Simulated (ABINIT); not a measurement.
**ZrSiS (P4/nmm): zone-centre phonons**

Which modes does ZrSiS (P4/nmm) have at the zone centre?

Program: ABINIT 10.8.3. Level of theory: DFT LDA, scalar-relativistic, plane waves, PseudoDojo norm-conserving pseudopotentials. Results are calculated unless marked as measured.

## Step 1: The starting structure

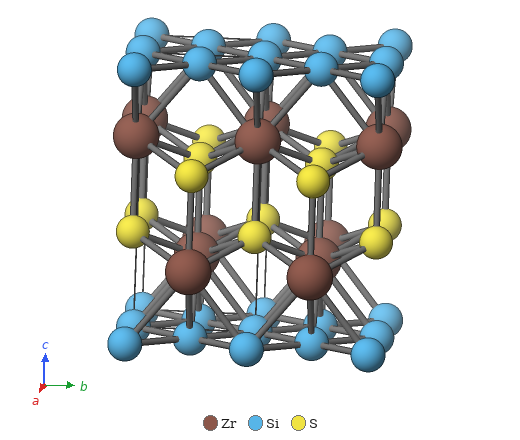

Start, viewed slightly off an axis; zirconium brown, silicon blue, sulfur yellow. 2×2×1 cells are drawn. Some periodic images of atoms are drawn too.

Coordinates:

```cif
data_structure
_symmetry_space_group_name_H-M 'P 1'
_symmetry_Int_Tables_number 1
_cell_length_a 3.5440
_cell_length_b 3.5440
_cell_length_c 8.0550
_cell_angle_alpha 90.000
_cell_angle_beta 90.000
_cell_angle_gamma 90.000
_cell_volume 101.17
loop_
_atom_site_label
_atom_site_type_symbol
_atom_site_fract_x
_atom_site_fract_y
_atom_site_fract_z
_atom_site_occupancy
Zr1 Zr 0.00000 0.50000 0.27250 1
Zr2 Zr 0.50000 0.00000 0.72750 1
Si3 Si 0.00000 0.00000 0.00000 1
Si4 Si 0.50000 0.50000 0.00000 1
S5 S 0.00000 0.50000 0.62200 1
S6 S 0.50000 0.00000 0.37800 1
```

## Step 2: A first look

A first run with smearing and empty bands tells whether the crystal has a gap, which decides between fixed occupations and smearing later on.

File probe.abi:

```
# ground state
tolvrs 1.0d-08
prtden 1
prtwf 1

# basis, mesh and filling
ecut 29.0
ngkpt 6 6 2
nshiftk 1
shiftk 0.0 0.0 0.0
istwfk *1
occopt 7
tsmear 0.005
nband 31
nstep 100
diemac 9.0
prtebands 0
prtgsr 0
useylm 1

# cell and atoms
acell 3*1.0 Angstrom
rprim 
    3.544 0.0 0.0
    0.0 3.544 0.0
    0.0 0.0 8.055
ntypat 3
znucl 40 14 16
natom 6
typat 1 1 2 2 3 3
xred 
    0.0 0.5 0.2725000000
    0.5 0.0 0.7275000000
    0.0 0.0 0.0
    0.5 0.5 0.0
    0.0 0.5 0.6220000000
    0.5 0.0 0.3780000000
pp_dirpath "./pseudo"
pseudos "Zr.upf, Si.upf, S.upf"
```

Command:

```
OMP_NUM_THREADS=1 mpirun -n 16 abinit probe.abi > probe.log
```

Numbers of over 12 decimals in the logs are rounded to 6 here.

probe.abo, the main output file:

```text
[banners, grids, parts of the stress and lines that vanish by symmetry left out]
- input  file    -> probe.abi
- output file    -> probe.abo
- root for input  files -> probei
[...]
Symmetries : space group P4/n m m (#129); Bravais tP (primitive tetrag.)
[...]
mpw =        5132          nfft =       97200          nkpt =          20
[...]
== DATASET  1 ==================================================================
[...]
-    --> not optimal distribution: autoparal keyword recommended in input file <--
[...]
cutoff_energies: {ecut:  29.0, pawecutdg:  -1.0, }
[...]
ETOT  1  -132.12663816706    -1.321E+02 7.569E-02 1.552E+03
 ETOT  2  -132.15588126026    -2.924E-02 2.901E-02 1.758E+03
 ETOT  3  -132.30786670976    -1.520E-01 7.713E-03 6.742E-01
 ETOT  4  -132.30809978724    -2.331E-04 6.478E-03 4.296E-01
 ETOT  5  -132.30812272532    -2.294E-05 1.568E-03 1.087E-02
 ETOT  6  -132.30812521619    -2.491E-06 1.345E-03 6.231E-04
 ETOT  7  -132.30812526983    -5.364E-08 3.950E-04 1.435E-05
 ETOT  8  -132.30812527153    -1.701E-09 6.907E-04 3.767E-07
 ETOT  9  -132.30812527158    -4.505E-11 1.877E-04 9.971E-09
 At SCF step    9       vres2   =  9.97E-09 < tolvrs=  1.00E-08 =>converged.
[...]
sigma(1 1)=  1.77028969E-04  sigma(3 2)=  0.00000000E+00
  sigma(2 2)=  1.77028969E-04  sigma(3 1)=  0.00000000E+00
  sigma(3 3)=  1.83366024E-04  sigma(2 1)=  0.00000000E+00
[...]
convergence: {deltae: -4.505E-11, res2:  9.971E-09, residm:  1.877E-04, diffor: null, }
etotal    :  -1.32308125E+02
[...]
sigma(1 1)=  1.77028969E-04  sigma(3 2)=  0.00000000E+00
  sigma(2 2)=  1.77028969E-04  sigma(3 1)=  0.00000000E+00
  sigma(3 3)=  1.83366024E-04  sigma(2 1)=  0.00000000E+00
[...]
- sigma(1 1)=  5.20837209E+00  sigma(3 2)=  0.00000000E+00
- sigma(2 2)=  5.20837209E+00  sigma(3 1)=  0.00000000E+00
- sigma(3 3)=  5.39481467E+00  sigma(2 1)=  0.00000000E+00
[...]
fcart     -0.0000000000E+00 -0.0000000000E+00 -5.2604305305E-03
           strten      1.7702896909E-04  1.7702896909E-04  1.8336602366E-04
================================================================================

[key lines of the parts left out:]
pressure_GPa:  -5.2705E+00
```

The job ended after 14 s (16 MPI ranks of Arm Neoverse V2, shared host).

This step gave:

```
volume per atom   : 16.86 Å³
pressure          : -5.271 GPa
gap on the k-mesh : 0 eV
```

No gap opens on this mesh, so smearing is kept; the printed pressure holds the stress of the finite basis too.

## Step 3: Relaxing the cell and atoms

The harmonic expansion needs vanishing forces, and a free crystal bears no stress, so cell and atoms are brought to rest. Stress is more sensitive to the basis than forces are: the last 3 Ha under the cutoff are smoothed with ecutsm, and the cutoff is raised above that of the later runs.

File relax.abi:

```
# relaxation
ionmov 2
optcell 2
dilatmx 1.08
ntime 40
tolmxf 1.0d-05
tolvrs 1.0d-14
prtwf 0
prtden 0
chksymtnons 0

# basis, mesh and filling
ecut 36.0
ecutsm 3.0
ngkpt 6 6 4
nshiftk 1
shiftk 0.0 0.0 0.0
istwfk *1
occopt 7
tsmear 0.01
nband 31
nstep 100
diemac 1000000.0
prtebands 0
prtgsr 0
useylm 1

# cell and atoms
acell 3*1.0 Angstrom
rprim 
    3.544 0.0 0.0
    0.0 3.544 0.0
    0.0 0.0 8.055
ntypat 3
znucl 40 14 16
natom 6
typat 1 1 2 2 3 3
xred 
    0.0 0.5 0.2725000000
    0.5 0.0 0.7275000000
    0.0 0.0 0.0
    0.5 0.5 0.0
    0.0 0.5 0.6220000000
    0.5 0.0 0.3780000000
pp_dirpath "./pseudo"
pseudos "Zr.upf, Si.upf, S.upf"
```

Command:

```
OMP_NUM_THREADS=1 mpirun -n 16 abinit relax.abi > relax.log
```

relax.abo, the main output file:

```text
[banners, grids, parts of the stress and lines that vanish by symmetry left out]
- input  file    -> relax.abi
- output file    -> relax.abo
- root for input  files -> relaxi
[...]
Symmetries : space group P4/n m m (#129); Bravais tP (primitive tetrag.)
[...]
mpw =        8912          nfft =      144000          nkpt =          30
[...]
== DATASET  1 ==================================================================
[...]
cutoff_energies: {ecut:  36.0, pawecutdg:  -1.0, }
[...]
ETOT  1  -132.12169413511    -1.321E+02 7.318E-02 2.325E+03
 ETOT  2  -132.23872763887    -1.170E-01 2.775E-02 6.641E+02
 ETOT  3  -132.30928841389    -7.056E-02 9.871E-03 1.075E+00
 ETOT  4  -132.30948119135    -1.928E-04 4.894E-03 1.714E+00
 ETOT  5  -132.30953158450    -5.039E-05 3.690E-03 2.393E-02
[...]
At SCF step   12       vres2   =  7.74E-15 < tolvrs=  1.00E-14 =>converged.
[...]
sigma(1 1)=  1.68043782E-04  sigma(3 2)=  0.00000000E+00
  sigma(2 2)=  1.68043782E-04  sigma(3 1)=  0.00000000E+00
  sigma(3 3)=  1.80913655E-04  sigma(2 1)=  0.00000000E+00
[...]
convergence: {deltae:  5.770E-12, res2:  7.744E-15, residm:  7.285E-04, diffor: null, }
etotal    :  -1.32309534E+02
[...]
ETOT  1  -132.26896433447    -1.323E+02 9.640E+02 1.004E+03
[...]
At SCF step   13       vres2   =  8.75E-17 < tolvrs=  1.00E-14 =>converged.
[...]
sigma(1 1)=  9.88754680E-05  sigma(3 2)=  0.00000000E+00
  sigma(2 2)=  9.88754680E-05  sigma(3 1)=  0.00000000E+00
  sigma(3 3)=  1.07509669E-04  sigma(2 1)=  0.00000000E+00
[...]
convergence: {deltae: -3.155E-12, res2:  8.753E-17, residm:  5.500E-04, diffor: null, }
etotal    :  -1.32311030E+02
[...]
ETOT  1  -132.22663488167    -1.322E+02 1.719E+03 2.081E+03
[...]
At SCF step   13       vres2   =  4.06E-16 < tolvrs=  1.00E-14 =>converged.
[...]
sigma(1 1)= -6.64581712E-06  sigma(3 2)=  0.00000000E+00
  sigma(2 2)= -6.64581712E-06  sigma(3 1)=  0.00000000E+00
  sigma(3 3)= -7.41393361E-06  sigma(2 1)=  0.00000000E+00
[...]
convergence: {deltae: -2.387E-12, res2:  4.065E-16, residm:  5.279E-03, diffor: null, }
etotal    :  -1.32311792E+02
[...]
ETOT  1  -132.31172886984    -1.323E+02 4.988E-06 8.551E-01
[...]
At SCF step   11       vres2   =  1.45E-15 < tolvrs=  1.00E-14 =>converged.
[...]
sigma(1 1)= -1.05273941E-06  sigma(3 2)=  0.00000000E+00
  sigma(2 2)= -1.05273941E-06  sigma(3 1)=  0.00000000E+00
  sigma(3 3)= -2.83173183E-06  sigma(2 1)=  0.00000000E+00
[...]
convergence: {deltae:  4.547E-13, res2:  1.455E-15, residm:  1.775E-06, diffor: null, }
etotal    :  -1.32311802E+02
[...]
ETOT  1  -132.31153762965    -1.323E+02 1.195E-05 6.491E+00
[...]
sigma(1 1)=  6.67577459E-06  sigma(3 2)=  0.00000000E+00
  sigma(2 2)=  6.67577459E-06  sigma(3 1)=  0.00000000E+00
[...]
convergence: {deltae: -2.018E-12, res2:  2.034E-16, residm:  3.370E-06, diffor: null, }
etotal    :  -1.32311820E+02
[...]
ETOT  1  -132.31143437156    -1.323E+02 1.147E-05 1.327E+01
[...]
convergence: {deltae: -1.194E-12, res2:  4.634E-15, residm:  1.483E-06, diffor: null, }
etotal    :  -1.32311827E+02
[...]
ETOT  1  -132.31161355723    -1.323E+02 5.337E-05 7.007E+00
[...]
convergence: {deltae:  2.302E-12, res2:  6.885E-16, residm:  5.783E-06, diffor: null, }
etotal    :  -1.32311830E+02
[...]
ETOT  1  -132.31179330974    -1.323E+02 5.548E-05 1.102E+00
[...]
convergence: {deltae: -3.439E-12, res2:  8.906E-16, residm:  1.960E-06, diffor: null, }
etotal    :  -1.32311832E+02
[...]
ETOT  1  -132.31182925027    -1.323E+02 5.690E-06 3.826E-02
[...]
convergence: {deltae:  2.103E-12, res2:  4.629E-15, residm:  2.844E-06, diffor: null, }
etotal    :  -1.32311832E+02
[...]
ETOT  1  -132.31182913993    -1.323E+02 3.484E-06 1.069E-01
[...]
convergence: {deltae: -2.558E-13, res2:  7.164E-15, residm:  3.432E-06, diffor: null, }
etotal    :  -1.32311832E+02
[...]
ETOT  1  -132.31183074238    -1.323E+02 3.751E-06 5.656E-02
[...]
convergence: {deltae: -5.940E-12, res2:  8.867E-16, residm:  3.699E-06, diffor: null, }
etotal    :  -1.32311833E+02
[...]
ETOT  1  -132.31183191636    -1.323E+02 3.864E-06 2.156E-02
[...]
convergence: {deltae: -3.894E-12, res2:  4.651E-15, residm:  5.184E-06, diffor: null, }
etotal    :  -1.32311833E+02
[...]
ETOT  1  -132.31183255628    -1.323E+02 5.343E-06 6.401E-04
[...]
convergence: {deltae:  5.343E-12, res2:  3.701E-15, residm:  3.356E-06, diffor: null, }
etotal    :  -1.32311833E+02
[...]
ETOT  1  -132.31183218955    -1.323E+02 3.352E-05 1.152E-02
[...]
At SCF step   10       vres2   =  2.27E-16 < tolvrs=  1.00E-14 =>converged.
[...]
sigma(2 2)=  1.44899247E-07  sigma(3 1)=  0.00000000E+00
  sigma(3 3)=  1.93211349E-07  sigma(2 1)=  0.00000000E+00
[...]
convergence: {deltae: -5.372E-12, res2:  2.265E-16, residm:  3.071E-06, diffor: null, }
etotal    :  -1.32311833E+02
[...]
ETOT  1  -132.31183250964    -1.323E+02 2.960E-06 4.217E-03
[...]
ETOT  9  -132.31183266440     5.485E-12 4.352E-06 1.424E-14
 ETOT 10  -132.31183266441    -1.125E-11 2.653E-06 4.798E-17
 At SCF step   10       vres2   =  4.80E-17 < tolvrs=  1.00E-14 =>converged.
[...]
sigma(1 1)=  2.89963696E-08  sigma(3 2)=  0.00000000E+00
  sigma(2 2)=  2.89963696E-08  sigma(3 1)=  0.00000000E+00
  sigma(3 3)=  1.31202770E-08  sigma(2 1)=  0.00000000E+00
[...]
convergence: {deltae: -1.125E-11, res2:  4.798E-17, residm:  2.653E-06, diffor: null, }
etotal    :  -1.32311833E+02
[...]
At Broyd/MD step  15, gradients are converged :
[...]
sigma(1 1)=  2.89963696E-08  sigma(3 2)=  0.00000000E+00
  sigma(2 2)=  2.89963696E-08  sigma(3 1)=  0.00000000E+00
  sigma(3 3)=  1.31202770E-08  sigma(2 1)=  0.00000000E+00
[...]
- sigma(1 1)=  8.53102646E-04  sigma(3 2)=  0.00000000E+00
- sigma(2 2)=  8.53102646E-04  sigma(3 1)=  0.00000000E+00
- sigma(3 3)=  3.86011877E-04  sigma(2 1)=  0.00000000E+00
[...]
fcart     -0.0000000000E+00 -0.0000000000E+00 -1.3527142715E-06
           strten      2.8996369568E-08  2.8996369568E-08  1.3120277021E-08
================================================================================

[key lines of the parts left out:]
pressure_GPa:  -6.9741E-04
Total energy (etotal) [Ha]= -1.32311832664409E+02
```

Elapsed: 5.7 min, on 16 MPI ranks.

Step by step:

| step | energy less that of the first step (eV) | largest force (eV/Å) | volume (Å³) |
| --- | --- | --- | --- |
| 1 | 0.0000 | 0.2497 | 101.17 |
| 2 | -0.0407 | 0.1752 | 99.61 |
| 3 | -0.0615 | 0.0949 | 97.44 |
| 4 | -0.0617 | 0.0842 | 97.53 |
| 5 | -0.0622 | 0.0471 | 97.66 |
| 6 | -0.0624 | 0.0199 | 97.64 |
| 7 | -0.0625 | 0.0254 | 97.58 |
| 8 | -0.0625 | 0.0209 | 97.54 |
| 9 | -0.0625 | 0.0110 | 97.53 |
| 10 | -0.0626 | 0.0045 | 97.54 |
| 11 | -0.0626 | 0.0021 | 97.55 |
| 12 | -0.0626 | 0.0016 | 97.55 |
| 13 | -0.0626 | 0.0007 | 97.55 |
| 14 | -0.0626 | 0.0004 | 97.55 |
| 15 | -0.0626 | 0.0001 | 97.54 |

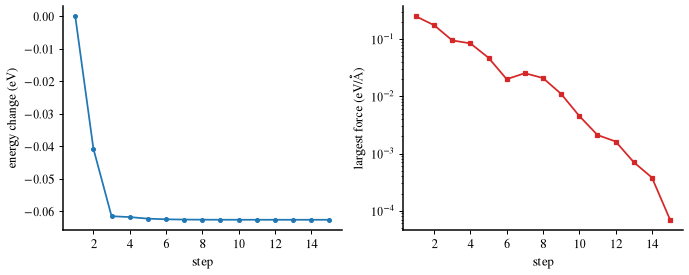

Energy and largest force along the relaxation.

| conventional cell, symmetrised | before | after | change |
| --- | --- | --- | --- |
| a (Å) | 3.544 | 3.501 | -1.2 % |
| b (Å) | 3.544 | 3.501 | -1.2 % |
| c (Å) | 8.055 | 7.959 | -1.2 % |
| volume (Å³/atom) | 16.86 | 16.26 | -3.6 % |

The atoms that moved most (Å, as changes of fractional coordinates times the final cell):

| atom | dx | dy | dz | length |
| --- | --- | --- | --- | --- |
| S5 | 0.000 | 0.000 | -0.013 | 0.013 |
| S6 | 0.000 | 0.000 | 0.013 | 0.013 |
| Zr1 | 0.000 | 0.000 | -0.009 | 0.009 |
| Zr2 | 0.000 | 0.000 | 0.009 | 0.009 |

The relaxed structure:

```xyz
6
Lattice="3.5008 0.0000 0.0000 0.0000 3.5008 0.0000 0.0000 0.0000 7.9589" Properties=species:S:1:pos:R:3 pbc="T T T"
Zr    0.0000    1.7504    2.1600
Zr    1.7504    0.0000    5.7988
Si    0.0000    0.0000    0.0000
Si    1.7504    1.7504    0.0000
S     0.0000    1.7504    4.9375
S     1.7504    0.0000    3.0213
```

Read from the output:

| Item | Value |
| --- | --- |
| volume per atom | 16.26 Å³ |
| pressure | -6.97e-4 GPa |

The volume changes by -3.6 % in this run and stands -3.6 % from the first cell.

## Step 4: Self-consistent run for the response

First-order wavefunctions inherit every error of the ground state, hence the very tight tolvrs. Smearing stays on, as the first look found no gap above 0.3 eV.

File gs.abi:

```
# ground state
tolvrs 1.0d-16
prtden 1
prtwf 1

# basis, mesh and filling
ecut 29.0
ngkpt 8 8 4
nshiftk 1
shiftk 0.0 0.0 0.0
istwfk *1
occopt 7
tsmear 0.01
nband 31
nstep 100
diemac 1000000.0
prtebands 0
prtgsr 0
useylm 1

# cell and atoms
acell 3*1.0 Angstrom
rprim 
    3.500847177 0.0 0.0
    0.0 3.500847177 0.0
    0.0 0.0 7.958856568
ntypat 3
znucl 40 14 16
natom 6
typat 1 1 2 2 3 3
xred 
    0.0 0.5 0.2713983951
    0.5 0.0 0.7286016049
    0.0 0.0 0.0
    0.5 0.5 0.0
    0.0 0.5 0.6203842953
    0.5 0.0 0.3796157047
pp_dirpath "./pseudo"
pseudos "Zr.upf, Si.upf, S.upf"
```

Command:

```
OMP_NUM_THREADS=1 mpirun -n 16 abinit gs.abi > gs.log
```

gs.abo, the main output file:

```text
[banners, grids, parts of the stress and lines that vanish by symmetry left out]
- input  file    -> gs.abi
- output file    -> gs.abo
- root for input  files -> gsi
[...]
Symmetries : space group P4/n m m (#129); Bravais tP (primitive tetrag.)
[...]
mpw =        4976          nfft =       97200          nkpt =          45
[...]
== DATASET  1 ==================================================================
[...]
cutoff_energies: {ecut:  29.0, pawecutdg:  -1.0, }
[...]
ETOT  1  -132.13250256858    -1.321E+02 7.701E-02 1.568E+03
 ETOT  2  -132.25799214575    -1.255E-01 5.939E-02 3.397E+02
 ETOT  3  -132.31099429265    -5.300E-02 9.572E-03 8.475E-01
 ETOT  4  -132.31121745106    -2.232E-04 8.920E-03 1.168E+00
 ETOT  5  -132.31126855749    -5.111E-05 3.248E-03 1.792E-02
[...]
ETOT 14  -132.31127036536    -3.695E-12 3.481E-04 1.788E-16
 ETOT 15  -132.31127036536     2.643E-12 1.822E-04 2.129E-17
 At SCF step   15       vres2   =  2.13E-17 < tolvrs=  1.00E-16 =>converged.
[...]
sigma(1 1)=  1.56725520E-05  sigma(3 2)=  0.00000000E+00
  sigma(2 2)=  1.56725520E-05  sigma(3 1)=  0.00000000E+00
  sigma(3 3)= -6.26042281E-06  sigma(2 1)=  0.00000000E+00
[...]
convergence: {deltae:  2.643E-12, res2:  2.129E-17, residm:  1.822E-04, diffor: null, }
etotal    :  -1.32311270E+02
[...]
sigma(1 1)=  1.56725520E-05  sigma(3 2)=  0.00000000E+00
  sigma(2 2)=  1.56725520E-05  sigma(3 1)=  0.00000000E+00
  sigma(3 3)= -6.26042281E-06  sigma(2 1)=  0.00000000E+00
[...]
- sigma(1 1)=  4.61102398E-01  sigma(3 2)=  0.00000000E+00
- sigma(2 2)=  4.61102398E-01  sigma(3 1)=  0.00000000E+00
- sigma(3 3)= -1.84187998E-01  sigma(2 1)=  0.00000000E+00
[...]
fcart     -0.0000000000E+00 -0.0000000000E+00  2.3088815445E-04
           strten      1.5672551952E-05  1.5672551952E-05 -6.2604228095E-06
================================================================================

[key lines of the parts left out:]
pressure_GPa:  -2.4601E-01
```

It took 26 s on 16 MPI ranks.

This step gave:

```
pressure : -0.2460 GPa
```

The cell stands at -0.25 GPa: the relaxation ran with a smoothed and higher cutoff and on another k mesh.

## Step 5: Linear response at Γ

At q = 0 one unit cell holds all displacements. The response is solved for single atoms along the cell's directions, and symmetry skips those that follow from others. The crystal is treated as a metal, which screens a static field, so no field response is asked.

File dfpt_gamma.abi:

```

# common to the responses
getwfk_filepath "gso_WFK"
kptopt 2
nqpt 1
qpt 0.0 0.0 0.0
asr 0
chneut 0

# displacements
rfphon 1
rfatpol 1 6
rfdir 1 1 1
tolvrs 1.0d-10
prtwf 0

# basis, mesh and filling
ecut 29.0
ngkpt 8 8 4
nshiftk 1
shiftk 0.0 0.0 0.0
istwfk *1
occopt 7
tsmear 0.01
nband 31
nstep 100
diemac 1000000.0
prtebands 0
prtgsr 0
useylm 1

# cell and atoms
acell 3*1.0 Angstrom
rprim 
    3.500847177 0.0 0.0
    0.0 3.500847177 0.0
    0.0 0.0 7.958856568
ntypat 3
znucl 40 14 16
natom 6
typat 1 1 2 2 3 3
xred 
    0.0 0.5 0.2713983951
    0.5 0.0 0.7286016049
    0.0 0.0 0.0
    0.5 0.5 0.0
    0.0 0.5 0.6203842953
    0.5 0.0 0.3796157047
pp_dirpath "./pseudo"
pseudos "Zr.upf, Si.upf, S.upf"
```

Command:

```
OMP_NUM_THREADS=1 mpirun -n 16 abinit dfpt_gamma.abi > dfpt_gamma.log
```

dfpt_gamma.abo, the main output file:

```text
[banners, grids, parts of the stress and lines that vanish by symmetry left out]
- input  file    -> dfpt_gamma.abi
- output file    -> dfpt_gamma.abo
- root for input  files -> dfpt_gammai
[...]
Symmetries : space group P4/n m m (#129); Bravais tP (primitive tetrag.)
[...]
nfft =       97200          nkpt =         132
[...]
== DATASET  1 ==================================================================
[...]
cutoff_energies: {ecut:  29.0, pawecutdg:  -1.0, }
[...]
Perturbation : displacement of atom   1   along direction   1
[...]
-ETOT  1   6.233673     -1.843E+03 4.441E+00 1.172E+03
 ETOT  2   5.060326     -1.173E+00 3.619E-01 3.246E+01
 ETOT  3   5.037621     -2.271E-02 7.770E-02 2.374E+00
 ETOT  4   5.036633     -9.878E-04 5.552E-02 2.537E-02
 ETOT  5   5.036612     -2.055E-05 4.113E-02 1.264E-03
[...]
At SCF step   11       vres2   =  1.12E-11 < tolvrs=  1.00E-10 =>converged.
[...]
Perturbation : displacement of atom   1   along direction   3
[...]
-ETOT  1   54.156495456452     -1.038E+04 2.469E+01 1.373E+05
[...]
At SCF step   13       vres2   =  5.31E-12 < tolvrs=  1.00E-10 =>converged.
[...]
Perturbation : displacement of atom   3   along direction   1
[...]
-ETOT  1   4.507483     -6.695E+01 1.548E+00 1.998E+03
[...]
At SCF step   11       vres2   =  8.99E-13 < tolvrs=  1.00E-10 =>converged.
[...]
Perturbation : displacement of atom   3   along direction   3
[...]
-ETOT  1   53.515296257664     -4.318E+02 3.695E+00 3.091E+05
[...]
At SCF step   12       vres2   =  4.26E-11 < tolvrs=  1.00E-10 =>converged.
[...]
Perturbation : displacement of atom   5   along direction   1
[...]
-ETOT  1   4.837356     -3.070E+02 1.299E+00 1.460E+03
[...]
At SCF step   11       vres2   =  1.53E-11 < tolvrs=  1.00E-10 =>converged.
[...]
Perturbation : displacement of atom   5   along direction   3
[...]
-ETOT  1   25.684579319698     -1.795E+03 3.534E+00 4.392E+04
[...]
ETOT 12   19.942155052786      1.751E-11 8.235E-03 1.745E-10
 ETOT 13   19.942155052726     -5.957E-11 2.837E-03 7.822E-12
 At SCF step   13       vres2   =  7.82E-12 < tolvrs=  1.00E-10 =>converged.
[...]
Phonon wavevector (reduced coordinates) :  0.00000  0.00000  0.00000
 Phonon energies in Hartree :
[...]
Phonon frequencies in cm-1    :
-  2.141928E+00  6.526067E+00  6.526067E+00  1.359509E+02  1.359509E+02
-  1.983922E+02  1.983922E+02  2.128430E+02  2.838405E+02  2.950973E+02
-  2.950973E+02  2.957009E+02  3.075460E+02  3.285974E+02  3.285974E+02
-  3.481100E+02  3.612759E+02  3.612759E+02
[...]
fcart      0.0000000000E+00  0.0000000000E+00  0.0000000000E+00
           strten      0.0000000000E+00  0.0000000000E+00  0.0000000000E+00
================================================================================
```

Run time: 3.2 min. Hardware: 16 MPI ranks; 52 min of CPU time.

Read from the output:

```
largest acoustic frequency at the zone centre before the sum rule : 6.53 cm⁻¹
highest optical zone-centre mode (no LO-TO term)                  : 361.3 cm⁻¹
lowest optical zone-centre mode                                   : 135.9 cm⁻¹
```

The acoustic modes at Γ come out as far as 6.5 cm⁻¹ from zero, where they should vanish, a small numerical error.

(Continued in part 2 of 2.)

[Host names and launcher messages were left out of these logs when they were recorded.]

[Logs are printed without paths, hosts, clocks, repeated set-up lines and the standing remarks that a program may print on its own settings, such as how far it seeks lower states.]

[Hosts, paths, dates, database ids (printed as entryN), source tags and the programs' standing remarks are cut or masked in the printed files.]
